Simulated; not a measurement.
# From LDA to G0W0: In2O3 (R-3c), part 2 of 3

How far does one-shot GW move the LDA gap of In2O3 (R-3c)?

LDA, then G0W0 on it, plane waves, PAW. Known limits of the many-body steps: finite bands, screening cutoff and k mesh; no spin-orbit coupling in G0W0; d shells not analysed.

So far. Step 2 (Bands along the symmetry lines): Over mesh and path the gap is 1.176 eV, from k = (0.300, 0.000, 0.000) to k = Γ. The least direct gap found is 1.224 eV, at k = Γ. On the 6×6×6 mesh alone the same run gives 1.177 eV, so that mesh misses an edge of LDA: 1.177 − 1.176 = +0.001 eV.

### 3. The quasiparticle correction

G0W0 replaces the xc potential by a self-energy built once from the orbitals of the start. Levels are corrected in the window of bands that the input names, at points of the mesh.

This step: G0W0 on LDA, plane waves, PAW.

input.yaml

```yaml
crystal:
  lattice:
    - [2.7435, 1.5839604635, 4.8366666667]
    - [-2.7435, 1.5839604635, 4.8366666667]
    - [0.0, -3.167920927, 4.8366666667]
  atoms:
    - { symbol: In, position: [0.35731, 0.35731, 0.35731] }
    - { symbol: In, position: [0.14269, 0.14269, 0.14269] }
    - { symbol: In, position: [0.64269, 0.64269, 0.64269] }
    - { symbol: In, position: [0.85731, 0.85731, 0.85731] }
    - { symbol: O, position: [0.548, 0.952, 0.25] }
    - { symbol: O, position: [0.25, 0.548, 0.952] }
    - { symbol: O, position: [0.952, 0.25, 0.548] }
    - { symbol: O, position: [0.452, 0.048, 0.75] }
    - { symbol: O, position: [0.75, 0.452, 0.048] }
    - { symbol: O, position: [0.048, 0.75, 0.452] }
kpoints:
  mp_grid: { grid: [4, 4, 4] }
hamiltonian:
  xc: lda
scf:
  occupations: { method: fixed }
gw:
  n_empty_bands: 691
  ecut_chi: 180.0
  qp_bands: [v3, c3]
  qp_kpoints: band_edges
  screening: { model: contour_deformation }
```

Run with:

```
dft run input.yaml --threads 3 --pin off --max-ram 64512MiB --backend cuda --events-out ev --progress --plain --runs-dir out --devices 1 --max-vram 24GiB  # rebuilt from the run's record
```

Numbers of over 12 decimals in the logs are rounded to 6 here.

Log:

```text
GPUs: using 1 of 1 available (devices: 1).
[...]
GPU FFT provider: cuFFT
GPU libraries: cuBLAS 13.8.2, cuFFT 12.4.0, cuSOLVER 12.3.4
Crystal: 10 atoms, lattice volume = 126.109 Å³
Basis set: ecut = 420 eV, 2453 PW (Γ)
Bands: 54, of which v1, the nominal top of the filled ones, is band 44 counted from 1 (43 counted from 0)
Symmetry: 12 space group operations
[...]
k-points: 13 of 64
[...]
GPU buffer pool allocated for 64000 grid points (all kernels)
[...]
SCF iter   1: F=—  HF=-25161.458859 eV  |F-HF|=—  |Δ(HF+E_count)|=         —  Δρ=1.99e-2  dr2=4.21e-1  ethr=1.77e-3  ⟨swp⟩=4.9  Hψ=2474  notcnv=0  defer=100
[...]
SCF iter   7: F=-25161.335771 eV  HF=-25161.335771 eV  |F-HF|=2.91e-10  |Δ(HF+E_count)|=   9.53e-9  Δρ=2.33e-6  dr2=7.72e-9  ethr=1.14e-10  ⟨swp⟩=9.2  Hψ=2435  notcnv=0
SCF 1 converged in 7 iterations: F = -25161.335771 eV  dr2 = 7.72e-9
[...]
NSCF: frozen V_eff on 13 k-points
the band table was solved once the SCF had ended and its energy, with any forces and stress, was formed, with the checks that follow a solve (2607 applications of the Hamiltonian). They found nothing against the state; the energy, forces and stress were not computed again (output.eigenvalues in the input reference)
[...]
G₀W₀ screening: q 1/13
[... further progress lines ...]
[...]
SCF converged after 7 iterations
Free energy (F): -25161.335771 eV
[...]
Internal energy: -25161.335771 eV  (E = F + TS)
E sigma→0 (E₀):  -25161.335771 eV
Fermi energy:    8.582943 eV
[...]
--- Band table (eV; the first three rows and the last of 13) ---
  k-point 0: bands = [... 40 lower, 8.3119, 8.3119, 8.5433, 8.5433, 9.7670, 13.9976, 14.6637, 15.7476, ... 6 higher]
  k-point 1: bands = [... 40 lower, 8.1759, 8.1848, 8.4155, 8.5829, 11.3606, 14.4073, 14.5204, 15.1499, ... 6 higher]
  k-point 2: bands = [... 40 lower, 7.8119, 7.8119, 8.5250, 8.5250, 13.4488, 13.4488, 14.3145, 14.3145, ... 6 higher]
  k-point 12: bands = [... 40 lower, 8.3946, 8.3946, 8.3946, 8.3946, 12.8990, 12.8990, 15.5984, 15.5984, ... 6 higher]
--- G₀W₀: contour deformation, 7 samples at zero and on the imaginary axis and 3 off it, 64 q-points, 691 empty bands' worth ---
  eigenvalues of the whole cell's RPA ε∞ on this k-mesh (on a slab, of 1 + 4πα/V) = 5.1829, 5.3191, 5.3191; static W/v taken at q = 0 is 0.189569
  bands read: the sum over 735 bands ends inside a degenerate multiplet in 4 slots, whose members it reads at an even weight; the widest, k=12: bands 733 to 736 (counted from 1) at 3/4 each
  gw.qp_kpoints: band_edges: 13 of 13 stored k-points solved, in 1 pass; an edge of the gap read off the rows below is read off those points alone
  `?` marks the rows in doubt; gw_qp.tsv's column doubts and the gw_qp event give each row's grounds
    ik  band        ε_KS         Σx   Σc(E_QP)       V_xc       Z   E_QP_lin       E_QP  E_QP is
     0    42      8.3119   -26.5037     4.4124   -21.4888  0.7324     7.7001     7.7094  root
     0    43      8.5433   -27.5356     4.1919   -22.7339  0.7398     7.9248     7.9337  root
     0    44      8.5433   -27.5356     4.1919   -22.7339  0.7398     7.9248     7.9337  root
     0    45      9.7670   -12.6718    -3.4264   -16.7627  0.8113    10.4382    10.4315  root
     0    46     13.9976    -9.3757    -4.5794   -14.8914  0.8047    14.9560    14.9339  root
     0    47     14.6637   -13.1481    -4.8579   -19.1819  0.7842    15.9001    15.8396  root
     1    42      8.1848   -26.8650     4.1947   -22.0560  0.7377     7.5610     7.5705  root
     1    43      8.4155   -26.6406     4.5057   -21.5208  0.7312     7.7918     7.8015  root
     1    44      8.5829   -26.8463     4.4806   -21.7580  0.7324     7.9661     7.9754  root
     1    45     11.3606   -14.5901    -3.1158   -18.4499  0.7903    12.1144    12.1045  root
     1    46     14.4073   -12.6673    -4.7398   -18.5312  0.7894    15.5759    15.5313  root
     1    47     14.5204   -11.5653    -4.6850   -17.3058  0.7854    15.6113    15.5758  root
     2    42      7.8119   -26.2554     4.3089   -21.3330  0.7321     7.1881     7.1985  root
     2    43      8.5250   -26.8576     4.4615   -21.7827  0.7328     7.9022     7.9117  root
     2    44      8.5250   -26.8576     4.4615   -21.7827  0.7328     7.9022     7.9117  root
     2    45     13.4488   -13.9135    -4.0623   -18.9532  0.7778    14.4535    14.4263  root
     2    46     13.4488   -13.9135    -4.0623   -18.9532  0.7778    14.4535    14.4263  root
     2    47     14.3145   -11.8025    -4.6902   -17.5520  0.7928    15.4081    15.3738  root
     3    42      8.2845   -26.9422     4.3255   -21.9922  0.7357     7.6502     7.6602  root
     3    43      8.3355   -26.4388     4.5494   -21.2631  0.7301     7.6989     7.7091  root
     3    44      8.5214   -27.2903     4.2519   -22.4413  0.7376     7.9158     7.9244  root
     3    45     11.6745   -14.7220    -3.1827   -18.6759  0.7877    12.4570    12.4458  root
     3    46     14.4816   -12.7866    -4.7667   -18.6830  0.7873    15.6571    15.6112  root
     3    47     14.5422   -11.5774    -4.6655   -17.2922  0.7844    15.6268    15.5915  root
     4    42      8.3235   -26.7376     4.3833   -21.7311  0.7340     7.6905     7.7004  root
     4    43      8.3539   -26.8749     4.4068   -21.8484  0.7335     7.7245     7.7343  root
     4    44      8.4407   -26.9312     4.3583   -21.9554  0.7349     7.8137     7.8233  root
     4    45     13.1495   -13.9658    -3.9312   -18.8383  0.7815    14.1139    14.0908  root
     4    46     14.1514   -12.8828    -4.5268   -18.4650  0.7831    15.2392    15.2069  root
     4    47     14.5248   -12.7201    -4.6103   -18.3948  0.7774    15.6254    15.5893  root
     5    42      8.4246   -26.8461     4.4778   -21.7452  0.7325     7.7917     7.8017  root
     5    43      8.4335   -27.0068     4.2918   -22.1123  0.7360     7.8219     7.8309  root
     5    44      8.5686   -26.8672     4.4301   -21.8348  0.7332     7.9574     7.9664  root
     5    45     12.7108   -14.0467    -3.7440   -18.6934  0.7834    13.6322    13.6135  root
     5    46     14.0630   -12.2652    -4.5832   -17.9009  0.7921    15.1474    15.1155  root
     5    47     14.3487   -12.8219    -4.6077   -18.4957  0.7810    15.4492    15.4149  root
     6    42      8.2391   -27.0174     4.1986   -22.2005  0.7383     7.6114     7.6209  root
     6    43      8.5008   -27.1281     4.3052   -22.2261  0.7363     7.8954     7.9041  root
     6    44      8.5500   -27.0013     4.4227   -21.9707  0.7339     7.9331     7.9423  root
     6    45     13.6761   -13.9710    -4.2704   -19.2461  0.7803    14.7085    14.6807  root
[...]
10    47     14.9430   -13.4575    -4.8936   -19.5076  0.7724    16.1581    16.0995  root
    11    42      8.2128   -26.6363     4.4461   -21.5551  0.7322     7.5672     7.5777  root
    11    43      8.4249   -26.9641     4.3778   -21.9648  0.7348     7.7937     7.8035  root
    11    44      8.4249   -26.9641     4.3778   -21.9648  0.7348     7.7937     7.8035  root
    11    45     14.0468   -13.6227    -4.4156   -19.0890  0.7776    15.1283    15.0974  root
    11    46     14.0468   -13.6227    -4.4156   -19.0890  0.7776    15.1283    15.0974  root
    11    47     14.4175   -12.9056    -4.5299   -18.4882  0.7761    15.5039    15.4701  root
    12    42      8.3946   -26.8800     4.3611   -21.9071  0.7342     7.7736     7.7829  root
    12    43      8.3946   -26.8800     4.3611   -21.9071  0.7342     7.7736     7.7829  root
    12    44      8.3946   -26.8800     4.3611   -21.9071  0.7342     7.7736     7.7829  root
    12    45     12.8990   -13.4434    -3.8344   -18.1731  0.7851    13.8151    13.7944  root
    12    46     12.8990   -13.4434    -3.8344   -18.1731  0.7851    13.8151    13.7944  root
    12    47     15.5984   -13.3819    -5.2398   -19.8692  0.7664    16.8992    16.8459  root ?
```

Run time: 37 s. Hardware: 1 × NVIDIA H100 80GB HBM3 (shared by 3 runs) with 3 threads of AMD EPYC 7R13 (Zen 3), shared host; peak memory 2.9 GiB.

Numbers from this step:

| Item | Value |
| --- | --- |
| bands summed | 735 |
| RPA ε∞ on this mesh (eigenvalues) | 5.183, 5.319, 5.319 |
| plane waves in the screening matrix | 683 |
| q-points in the mesh | 64 |
| G0W0 gap over the corrected points | 2.456 eV |
| k of the valence top | 0, 0, 0.25 |
| k of the conduction bottom | 0, 0, 0 |
| starting gap on the mesh | 1.184 eV |
| Z at the valence top | 0.7324 |
| Z at the conduction bottom | 0.8113 |
| least direct G0W0 gap over the corrected points | 2.498 eV |

Over all 13 irreducible mesh points the G0W0 gap is 2.456 eV, from k = (0.000, 0.000, 0.250) to k = Γ. The LDA gap of this run on the mesh is 1.184 eV. The two states that bound the G0W0 gap lie that far apart at the start, so the correction of the gap is 2.456 − 1.184 = +1.272 eV. The start of this run differs from the step before in mesh (6×6×6 and 4×4×4). The program marks 1 of the 78 corrected levels as in doubt (Σc rises), neither edge state among them.

Labels follow the order of the start: v1 is the top filled band, c1 the lowest empty one; levels that stay degenerate share a row, the window can cut a multiplet, doubted levels are not marked in this list, bands outside the window were not corrected, and the list may be a part of the corrected levels. Levels before and after the correction, in eV, zero at the valence-band top of each column:

```csv
,conduction bottom,valence top
Kohn-Sham,1.18,0.00
G0W0,2.46,0.00
```

```csv
,level,occupation,energy (eV)
Kohn-Sham,Γ v3,2,-0.271
Kohn-Sham,Γ v2-v1,2,-0.040
Kohn-Sham,Γ c1,0,1.184
Kohn-Sham,Γ c2,0,5.415
Kohn-Sham,Γ c3,0,6.081
Kohn-Sham,(0 0 0.25) v3,2,-0.398
Kohn-Sham,(0 0 0.25) v2,2,-0.167
Kohn-Sham,(0 0 0.25) v1,2,0.000
Kohn-Sham,(0 0 0.25) c1,0,2.778
Kohn-Sham,(0 0 0.25) c2,0,5.824
Kohn-Sham,(0 0 0.25) c3,0,5.937
G0W0,Γ v3,2,-0.266
G0W0,Γ v2-v1,2,-0.042
G0W0,Γ c1,0,2.456
G0W0,Γ c2,0,6.959
G0W0,Γ c3,0,7.864
G0W0,(0 0 0.25) v3,2,-0.405
G0W0,(0 0 0.25) v2,2,-0.174
G0W0,(0 0 0.25) v1,2,0.000
G0W0,(0 0 0.25) c1,0,4.129
G0W0,(0 0 0.25) c2,0,7.556
G0W0,(0 0 0.25) c3,0,7.600
```

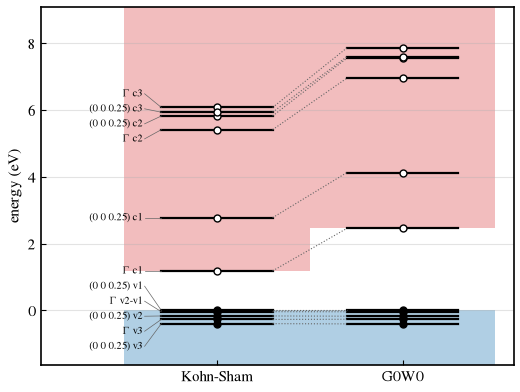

Levels before and after the correction. Shaded: valence and conduction bands. Filled marks are occupied levels, open marks empty ones.

The parts of the quasiparticle energy for the two states that bound the G0W0 gap, in eV on the run's own scale (QP = start + Σx + Σc − Vxc, with Σc at the quasiparticle energy):

```csv
edge,k,band,start,Σx,Σc,Vxc,Z,QP
valence top,"(0.000, 0.000, 0.250)",44,8.583,−26.846,4.481,−21.758,0.732,7.975
conduction bottom,Γ,45,9.767,−12.672,−3.426,−16.763,0.811,10.431
```

(Continued in part 3 of 3.)

[Paths, hosts, dates, memory and timing lines, banners, echoed tables and standing remarks are left out of the program output.]

[Logs are printed without paths, hosts, clocks, repeated set-up lines and the standing remarks that a program may print on its own settings, such as how far it seeks lower states.]

[Runs of the session that timed out or met a known fault of the program may be left out.]

[Cells called generated may have been cut or substituted from an entry of the Crystallography Open Database or the Materials Project.]

[Hosts, paths, dates, database ids (printed as entryN), source tags and the programs' standing remarks are cut or masked in the printed files.]

[Where an RPA ε∞ is given, it is that of the G0W0 mesh and is not shown converged in it. Names of k-points follow the symmetry that the program found, which can be lower than the space group named. Band edges on a path are those of the sampled points; other points can move an edge, and change direct to indirect where valleys lie close.]

[Hybrid gaps are those of their k-mesh and are not shown converged in it.]
